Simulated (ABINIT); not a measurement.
# NaH (Fm-3m): G0W0 in ABINIT against the plane-wave cutoff, part 2 of 2

How does the gap of NaH (Fm-3m) converge in the plane-wave cutoff?

ABINIT 10.8.3; PBE and many-body steps on it, plane waves. Known limits of the many-body steps: not at the basis limit; coarse k mesh.

So far. Step 5 (Empty states on the mesh, 4×4×4 mesh, 29 bands): On this mesh the gap is 3.829 eV. Step 6 (Screening, 4×4×4 mesh, 25 bands, screening to 130.6 eV): Local fields lower ε∞ by 10 %. On a Γ-centred mesh this coarse the value itself is usually too large, while a short band sum pulls it down.

**8. Screening, 4×4×4 mesh, 25 bands, screening to 130.6 eV**

This step: RPA screening on PBE, plane waves, norm-conserving pseudopotentials.

run.abi

```
acell 3*1.0 Angstrom
rprim 
  -0.000000000000 2.386421665200 2.386421665200
  2.386421665200 -0.000000000000 2.386421665200
  2.386421665200 2.386421665200 -0.000000000000
ntypat 2
znucl 11 1
natom 2
typat 1 2
xred 
  0.000000000000 0.000000000000 0.000000000000
  0.500000000000 0.500000000000 0.500000000000
pp_dirpath "pseudos"
pseudos "Na.upf, H.upf"
ecut 30
ngkpt 4 4 4
nshiftk 1
shiftk 0 0 0
kptopt 1
chksymbreak 0
istwfk *1
occopt 1
irdwfk 1
optdriver 3
nband 25
ecuteps 4.8
inclvkb 2
awtr 1
symchi 1
indata_prefix "in"
outdata_prefix "out"
tmpdata_prefix "tmp"
```

Command:

```sh
$ OMP_NUM_THREADS=1 mpirun -n 4 abinit run.abi > log
```

Numbers of over 12 decimals in the logs are rounded to 6 here.

What it wrote:

```text
.Version 10.8.3 of ABINIT. v10.8.2 released Aug 2026.

 Symmetries : space group Fm -3 m (#225); Bravais cF (face-center cubic)
[... echo of the input left out ...]
== DATASET  1 ==================================================================
-   mpi_nproc: 4, omp_nthreads: 1 (-1 if OMP is not activated)

--- !DatasetInfo
iteration_state: {dtset: 1, }
dimensions: {natom: 2, nkpt: 8, mband: 25, nsppol: 1, nspinor: 1, nspden: 1, mpw: 1459, }
cutoff_energies: {ecut:  30.0, pawecutdg:  -1.0, }
electrons: {nelect:   1.00000000E+01, charge:   0.00000000E+00, occopt:   1.00000000E+00, tsmear:   1.00000000E-02, }

 SCREENING: Calculation of the susceptibility and dielectric matrices

 Based on a program developped by R.W. Godby, V. Olevano, G. Onida, and L. Reining.
 Incorporated in ABINIT by V. Olevano, G.-M. Rignanese, and M. Torrent.
.Using double precision arithmetic ; gwpc =  8

[... cell and pseudopotentials left out ...]
--------------------------------------------------------------------------------

 ==== K-mesh for the wavefunctions ====
 Number of points in the irreducible wedge :     8
[... list of points left out ...]
 Together with 48 symmetry operations and time-reversal symmetry
 yields    64 points in the full Brillouin Zone.

 ==== Q-mesh for the screening function ====
 Number of points in the irreducible wedge :     8
[... list of points left out ...]
 Together with 48 symmetry operations and time-reversal symmetry
 yields    64 points in the full Brillouin Zone.

 setmesh: FFT mesh size selected  =    24x   24x   24
          total number of points  =        13824

 vcoul_init : cutoff-mode = AUXILIARY_FUNCTION
 q-points for optical limit:   1
     1)      0.000010    0.000020    0.000030

- screening: taking advantage of time-reversal symmetry
- Maximum band index for partially occupied states nbvw = 5
- Remaining bands to be divided among processors   nbcw = 20
- Number of bands treated by each node ~5

 Number of electrons calculated from density =   10.0000; Expected =   10.0000
 average of density, n =  0.054517
 r_s =    1.6360
 omega_plasma =   22.5228 [eV]

 calculating chi0 at frequencies [eV] :
  1    0.000000E+00    0.000000E+00
  2    0.000000E+00    2.252276E+01

--------------------------------------------------------------------------------
  q-point number  1        q = ( 0.000000, 0.000000, 0.000000) [r.l.u.]
--------------------------------------------------------------------------------
[... chi0 elements left out ...]
 For q-point:  0.000010 0.000020 0.000030
  dielectric constant =   2.8744
  dielectric constant without local fields =   3.1844

  Average fulfillment of the sum rule on Im[epsilon] for q-point    1 :     29.37  [%]
[... wings left out ...]
  q-point number  2        q = ( 0.250000, 0.000000, 0.000000) [r.l.u.]
--------------------------------------------------------------------------------
[... chi0 elements left out ...]
  Average fulfillment of the sum rule on Im[epsilon] for q-point    2 :     41.88  [%]

 [... 6 further q-points ...]
```

Elapsed: 2.8 s, on 4 MPI ranks of Arm Neoverse V1, shared host; peak memory 0.09 GiB; 11 s of CPU time.

Numbers from this step:

```
ε∞ with local fields, on this mesh, along the program's q direction : 2.874
the same without local fields                                       : 3.184
plasma frequency                                                    : 22.52 eV
plane waves in the screening matrix                                 : 89
```

**9. 30 Ha**

The self-energy is evaluated for the states that the input lists, and the levels follow from it, in one-shot runs by the linearised quasiparticle equation.

This step: G0W0 on PBE, plane waves, norm-conserving pseudopotentials.

run.abi, as its differences from that of step 8:

```diff
@@ -23,8 +23,19 @@
 irdwfk 1
-optdriver 3
+optdriver 4
 nband 25
+gwcalctyp 0
+ecutsigx 30
+symsigma 1
+nkptgw 3
+kptgw 
+  -0.2500000000 0.5000000000 0.2500000000
+  0.5000000000 0.0000000000 0.0000000000
+  0.0000000000 0.0000000000 0.0000000000
+bdgw 
+  4 7
+  3 7
+  2 9
 ecuteps 4.8
-inclvkb 2
-awtr 1
-symchi 1
+irdscr 1
+ppmodel 1
 indata_prefix "in"
```

What it wrote:

```text
.Version 10.8.3 of ABINIT. v10.8.2 released Aug 2026.

 Symmetries : space group Fm -3 m (#225); Bravais cF (face-center cubic)
[... echo of the input left out ...]
== DATASET  1 ==================================================================
-   mpi_nproc: 4, omp_nthreads: 1 (-1 if OMP is not activated)

--- !DatasetInfo
iteration_state: {dtset: 1, }
dimensions: {natom: 2, nkpt: 8, mband: 25, nsppol: 1, nspinor: 1, nspden: 1, mpw: 1459, }
cutoff_energies: {ecut:  30.0, pawecutdg:  -1.0, }
electrons: {nelect:   1.00000000E+01, charge:   0.00000000E+00, occopt:   1.00000000E+00, tsmear:   1.00000000E-02, }

 SIGMA: Calculation of the GW corrections

 Based on a program developped by R.W. Godby, V. Olevano, G. Onida, and L. Reining.
 Incorporated in ABINIT by V. Olevano, G.-M. Rignanese, and M. Torrent.
.Using double precision arithmetic ; gwpc =  8

[... cell and pseudopotentials left out ...]
--------------------------------------------------------------------------------

 ==== K-mesh for the wavefunctions ====
 Number of points in the irreducible wedge :     8
[... list of points left out ...]
 Together with 48 symmetry operations and time-reversal symmetry
 yields    64 points in the full Brillouin Zone.

 ==== Q-mesh for screening function ====
 Number of points in the irreducible wedge :     8
[... list of points left out ...]
 Together with 48 symmetry operations and time-reversal symmetry
 yields    64 points in the full Brillouin Zone.

 vcoul_init : cutoff-mode = AUXILIARY_FUNCTION
 q-points for optical limit:   1
     1)      0.000010    0.000020    0.000030
 setmesh: FFT mesh size selected  =    32x   32x   32
          total number of points  =        32768

 Number of electrons calculated from density =   10.0000; Expected =   10.0000
[...]
number of plane-waves for wavefunctions          1459
 number of bands                                    25
 number of q-points in IBZ                           8
 number of frequencies                               2
 number of real frequencies                          1
 number of imag frequencies                          1

 matrix elements of self-energy operator (all in [eV])

 Perturbative Calculation

--- !SelfEnergy_ee
iteration_state: {dtset: 1, }
kpoint     : [  -0.250,    0.500,    0.250, ]
spin       : 1
KS_gap     :    6.139
QP_gap     :    8.367
Delta_QP_KS:    2.228
data: !SigmaeeData |
     Band     E0 <VxcDFT>   SigX SigC(E0)      Z dSigC/dE  Sig(E)    E-E0       E
        4 -22.676 -29.016 -40.830   5.407   0.803  -0.246 -34.160  -5.144 -27.820
        5  -0.503 -10.692 -14.261   1.894   0.769  -0.300 -11.981  -1.288  -1.792
        6   5.635  -7.517  -3.206  -3.163   0.819  -0.222  -6.577   0.940   6.575
[...]
--- !SelfEnergy_ee
iteration_state: {dtset: 1, }
kpoint     : [   0.500,    0.000,    0.000, ]
spin       : 1
KS_gap     :    4.695
QP_gap     :    6.933
Delta_QP_KS:    2.238
data: !SigmaeeData |
     Band     E0 <VxcDFT>   SigX SigC(E0)      Z dSigC/dE  Sig(E)    E-E0       E
[...]
--- !SelfEnergy_ee
iteration_state: {dtset: 1, }
kpoint     : [   0.000,    0.000,    0.000, ]
spin       : 1
KS_gap     :   14.470
QP_gap     :   17.459
Delta_QP_KS:    2.989
data: !SigmaeeData |
     Band     E0 <VxcDFT>   SigX SigC(E0)      Z dSigC/dE  Sig(E)    E-E0       E
[...]
8  15.438  -6.483  -1.258  -4.427   0.640  -0.561  -5.972   0.511  15.949
        9  15.438  -6.483  -1.258  -4.427   0.640  -0.561  -5.972   0.511  15.949

== END DATASET(S) ==============================================================
================================================================================

 -outvars: echo values of variables after computation  --------
           etotal      0.0000000000E+00
            nband          25
             nkpt           8
          spgroup         225
 [... the other variables as echoed above ...]

 Calculation completed.
```

The job ended after 2.6 s (4 MPI ranks; peak memory 0.11 GiB; 10 s of CPU time).

Numbers from this step:

```
G0W0 gap on the points computed              : 5.956 eV
starting gap on the mesh                     : 3.817 eV
k of the valence top                         : -0.25, 0.5, 0.25
k of the conduction bottom                   : 0.5, 0, 0
Z at the valence top                         : 0.769
Z at the conduction bottom                   : 0.83
least direct G0W0 gap on the computed points : 6.934 eV
```

The gap on the mesh goes from 3.82 eV to 5.96 eV, a correction of +2.14 eV.

**10. Screening, 4×4×4 mesh, 25 bands, screening to 130.6 eV**

This step: RPA screening on PBE, plane waves, norm-conserving pseudopotentials.

run.abi, as its differences from that of step 9:

```diff
@@ -14,3 +14,3 @@
 pseudos "Na.upf, H.upf"
-ecut 30
+ecut 38
 ngkpt 4 4 4
@@ -23,19 +23,8 @@
 irdwfk 1
-optdriver 4
+optdriver 3
 nband 25
-gwcalctyp 0
-ecutsigx 30
-symsigma 1
-nkptgw 3
-kptgw 
-  -0.2500000000 0.5000000000 0.2500000000
-  0.5000000000 0.0000000000 0.0000000000
-  0.0000000000 0.0000000000 0.0000000000
-bdgw 
-  4 7
-  3 7
-  2 9
 ecuteps 4.8
-irdscr 1
-ppmodel 1
+inclvkb 2
+awtr 1
+symchi 1
 indata_prefix "in"
```

What it wrote:

```text
.Version 10.8.3 of ABINIT. v10.8.2 released Aug 2026.

 Symmetries : space group Fm -3 m (#225); Bravais cF (face-center cubic)
[... echo of the input left out ...]
== DATASET  1 ==================================================================
-   mpi_nproc: 4, omp_nthreads: 1 (-1 if OMP is not activated)

--- !DatasetInfo
iteration_state: {dtset: 1, }
dimensions: {natom: 2, nkpt: 8, mband: 25, nsppol: 1, nspinor: 1, nspden: 1, mpw: 2085, }
cutoff_energies: {ecut:  38.0, pawecutdg:  -1.0, }
[...]
--------------------------------------------------------------------------------
[... chi0 elements left out ...]
 For q-point:  0.000010 0.000020 0.000030
  dielectric constant =   2.8704
  dielectric constant without local fields =   3.1801

  Average fulfillment of the sum rule on Im[epsilon] for q-point    1 :     29.35  [%]
[... wings left out ...]
  q-point number  2        q = ( 0.250000, 0.000000, 0.000000) [r.l.u.]
--------------------------------------------------------------------------------
[... chi0 elements left out ...]
  Average fulfillment of the sum rule on Im[epsilon] for q-point    2 :     41.83  [%]

 [... 6 further q-points ...]
```

Wall time 3 s (4 MPI ranks); peak memory 0.09 GiB; 12 s of CPU time.

This step gave:

| Item | Value |
| --- | --- |
| ε∞ with local fields, on this mesh, along the program's q direction | 2.870 |
| the same without local fields | 3.180 |
| plasma frequency | 22.52 eV |
| plane waves in the screening matrix | 89 |

**11. 38 Ha**

This step: G0W0 on PBE, plane waves, norm-conserving pseudopotentials.

run.abi, as its differences from that of step 10:

```diff
@@ -23,8 +23,19 @@
 irdwfk 1
-optdriver 3
+optdriver 4
 nband 25
+gwcalctyp 0
+ecutsigx 38
+symsigma 1
+nkptgw 3
+kptgw 
+  -0.2500000000 0.5000000000 0.2500000000
+  0.5000000000 0.0000000000 0.0000000000
+  0.0000000000 0.0000000000 0.0000000000
+bdgw 
+  4 7
+  3 7
+  2 9
 ecuteps 4.8
-inclvkb 2
-awtr 1
-symchi 1
+irdscr 1
+ppmodel 1
 indata_prefix "in"
```

What it wrote:

```text
.Version 10.8.3 of ABINIT. v10.8.2 released Aug 2026.

 Symmetries : space group Fm -3 m (#225); Bravais cF (face-center cubic)
[... echo of the input left out ...]
== DATASET  1 ==================================================================
-   mpi_nproc: 4, omp_nthreads: 1 (-1 if OMP is not activated)

--- !DatasetInfo
iteration_state: {dtset: 1, }
dimensions: {natom: 2, nkpt: 8, mband: 25, nsppol: 1, nspinor: 1, nspden: 1, mpw: 2085, }
cutoff_energies: {ecut:  38.0, pawecutdg:  -1.0, }
[...]
Band     E0 <VxcDFT>   SigX SigC(E0)      Z dSigC/dE  Sig(E)    E-E0       E
[...]
8  15.444  -6.474  -1.257  -4.424   0.652  -0.534  -5.957   0.517  15.961
        9  15.444  -6.474  -1.257  -4.424   0.652  -0.534  -5.957   0.517  15.961

== END DATASET(S) ==============================================================
================================================================================

 -outvars: echo values of variables after computation  --------
           etotal      0.0000000000E+00
            nband          25
             nkpt           8
          spgroup         225
 [... the other variables as echoed above ...]

 Calculation completed.
```

It took 3 s on 4 MPI ranks; peak memory 0.13 GiB.

Numbers from this step:

```yaml
g0w0_gap_on_the_points_computed: 5.965 eV
starting_gap_on_the_mesh: 3.829 eV
k_of_the_valence_top: -0.25, 0.5, 0.25
k_of_the_conduction_bottom: 0.5, 0, 0
least_direct_g0w0_gap_on_the_computed_points: 6.947 eV
```

Against the run before, the gap moves by +0.009 eV.

**12. Screening, 4×4×4 mesh, 25 bands, screening to 130.6 eV**

This step: RPA screening on PBE, plane waves, norm-conserving pseudopotentials.

run.abi, as its differences from that of step 11:

```diff
@@ -14,3 +14,3 @@
 pseudos "Na.upf, H.upf"
-ecut 38
+ecut 48
 ngkpt 4 4 4
@@ -23,19 +23,8 @@
 irdwfk 1
-optdriver 4
+optdriver 3
 nband 25
-gwcalctyp 0
-ecutsigx 38
-symsigma 1
-nkptgw 3
-kptgw 
-  -0.2500000000 0.5000000000 0.2500000000
-  0.5000000000 0.0000000000 0.0000000000
-  0.0000000000 0.0000000000 0.0000000000
-bdgw 
-  4 7
-  3 7
-  2 9
 ecuteps 4.8
-irdscr 1
-ppmodel 1
+inclvkb 2
+awtr 1
+symchi 1
 indata_prefix "in"
```

What it wrote:

```text
.Version 10.8.3 of ABINIT. v10.8.2 released Aug 2026.

 Symmetries : space group Fm -3 m (#225); Bravais cF (face-center cubic)
[... echo of the input left out ...]
== DATASET  1 ==================================================================
-   mpi_nproc: 4, omp_nthreads: 1 (-1 if OMP is not activated)

--- !DatasetInfo
iteration_state: {dtset: 1, }
dimensions: {natom: 2, nkpt: 8, mband: 25, nsppol: 1, nspinor: 1, nspden: 1, mpw: 2936, }
cutoff_energies: {ecut:  48.0, pawecutdg:  -1.0, }
[...]
--------------------------------------------------------------------------------
[... chi0 elements left out ...]
 For q-point:  0.000010 0.000020 0.000030
  dielectric constant =   2.8706
  dielectric constant without local fields =   3.1803

  Average fulfillment of the sum rule on Im[epsilon] for q-point    1 :     29.35  [%]
[... wings left out ...]
  q-point number  2        q = ( 0.250000, 0.000000, 0.000000) [r.l.u.]
--------------------------------------------------------------------------------
[... chi0 elements left out ...]
  Average fulfillment of the sum rule on Im[epsilon] for q-point    2 :     41.83  [%]

 [... 6 further q-points ...]
```

Elapsed: 2.9 s, on 4 MPI ranks; peak memory 0.11 GiB; 11 s of CPU time.

This step gave:

| Property | Result |
| --- | --- |
| ε∞ with local fields, on this mesh, along the program's q direction | 2.871 |
| the same without local fields | 3.180 |
| plasma frequency | 22.52 eV |
| plane waves in the screening matrix | 89 |

**13. 48 Ha**

This step: G0W0 on PBE, plane waves, norm-conserving pseudopotentials.

run.abi, as its differences from that of step 12:

```diff
@@ -23,8 +23,19 @@
 irdwfk 1
-optdriver 3
+optdriver 4
 nband 25
+gwcalctyp 0
+ecutsigx 48
+symsigma 1
+nkptgw 3
+kptgw 
+  -0.2500000000 0.5000000000 0.2500000000
+  0.5000000000 0.0000000000 0.0000000000
+  0.0000000000 0.0000000000 0.0000000000
+bdgw 
+  4 7
+  3 7
+  2 9
 ecuteps 4.8
-inclvkb 2
-awtr 1
-symchi 1
+irdscr 1
+ppmodel 1
 indata_prefix "in"
```

What it wrote:

```text
.Version 10.8.3 of ABINIT. v10.8.2 released Aug 2026.

 Symmetries : space group Fm -3 m (#225); Bravais cF (face-center cubic)
[... echo of the input left out ...]
== DATASET  1 ==================================================================
-   mpi_nproc: 4, omp_nthreads: 1 (-1 if OMP is not activated)

--- !DatasetInfo
iteration_state: {dtset: 1, }
dimensions: {natom: 2, nkpt: 8, mband: 25, nsppol: 1, nspinor: 1, nspden: 1, mpw: 2936, }
cutoff_energies: {ecut:  48.0, pawecutdg:  -1.0, }
[...]
Band     E0 <VxcDFT>   SigX SigC(E0)      Z dSigC/dE  Sig(E)    E-E0       E
[...]
8  15.444  -6.474  -1.257  -4.430   0.651  -0.536  -5.962   0.512  15.956
        9  15.444  -6.474  -1.257  -4.430   0.651  -0.536  -5.962   0.512  15.956

== END DATASET(S) ==============================================================
================================================================================

 -outvars: echo values of variables after computation  --------
           etotal      0.0000000000E+00
            nband          25
             nkpt           8
          spgroup         225
 [... the other variables as echoed above ...]

 Calculation completed.
```

Elapsed: 3.1 s, on 4 MPI ranks; peak memory 0.33 GiB; 12 s of CPU time.

This step gave:

```yaml
g0w0_gap_on_the_points_computed: 5.965 eV
starting_gap_on_the_mesh: 3.829 eV
k_of_the_valence_top: -0.25, 0.5, 0.25
k_of_the_conduction_bottom: 0.5, 0, 0
least_direct_g0w0_gap_on_the_computed_points: 6.947 eV
```

Against the run before, the gap moves by +0.000 eV.

**14. Side by side**

Times are wall times on 4 MPI ranks of Arm Neoverse V1, shared host, good to a factor of about two. A run's time includes the screening step that it read.

```tsv
run	mesh	bands	screening cutoff (eV)	DFT gap (eV)	gap on the mesh (eV)	direct (eV)	ε∞ used	time
23 Ha	4×4×4	25	130.6	3.730	5.867	6.835	2.91	4.6 s
30 Ha	4×4×4	25	130.6	3.817	5.956	6.934	2.87	5.4 s
38 Ha	4×4×4	25	130.6	3.829	5.965	6.947	2.87	5.9 s
48 Ha	4×4×4	25	130.6	3.829	5.965	6.947	2.87	6 s
```

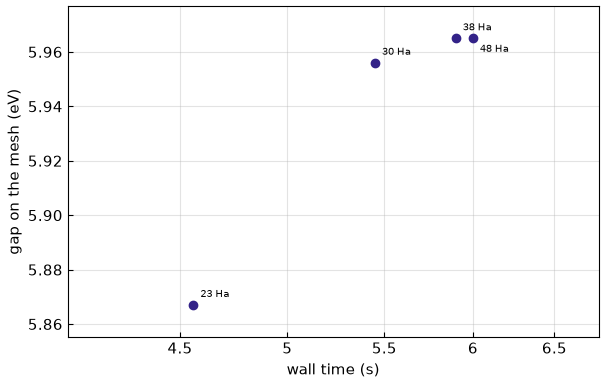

Result against wall time.

**15. Outcome**

* 23 Ha: 5.867 eV
* 30 Ha: 5.956 eV
* 38 Ha: 5.965 eV
* 48 Ha: 5.965 eV
* known limits: not at the basis limit; coarse k mesh

What this shows: The setting moved: plane-wave cutoff. From 23 Ha to 48 Ha the gap moves by +0.10 eV. It holds to 0.03 eV from 30 Ha on. Bands and screening cutoff are coupled, so a series along one setting does not show full convergence. Bands and cutoff are finite, so the gap is not at the basis limit. The miss can reach some tenths of an eV and take either sign; the mesh is an error of its own. In the G0W0 runs levels were corrected at 3 k points alone, so a gap called «on the mesh» is the least over those, and an edge elsewhere would be missed. The 4×4×4 mesh is coarse for this cell, which bears on the long-range parts of exchange and screening.

[Paths, hosts, dates, memory and timing lines, banners, echoed tables and standing remarks are left out of the program output.]

[Logs are printed without paths, hosts, clocks, repeated set-up lines and the standing remarks that a program may print on its own settings, such as how far it seeks lower states.]

[Runs of the session that timed out or met a known fault of the program may be left out.]

[Hosts, paths, dates, database ids (printed as entryN), source tags and the programs' standing remarks are cut or masked in the printed files.]

[G0W0 gaps are taken among the corrected bands and points alone; a level outside them can change the order at an edge.]

[Where the unnamed code stands beside ABINIT at settings called matched, ABINIT's density can come from a denser mesh and the files from another edition; pairs whose starting gaps differed by over 0.03 eV were left out, so agreement reads better than it is.]
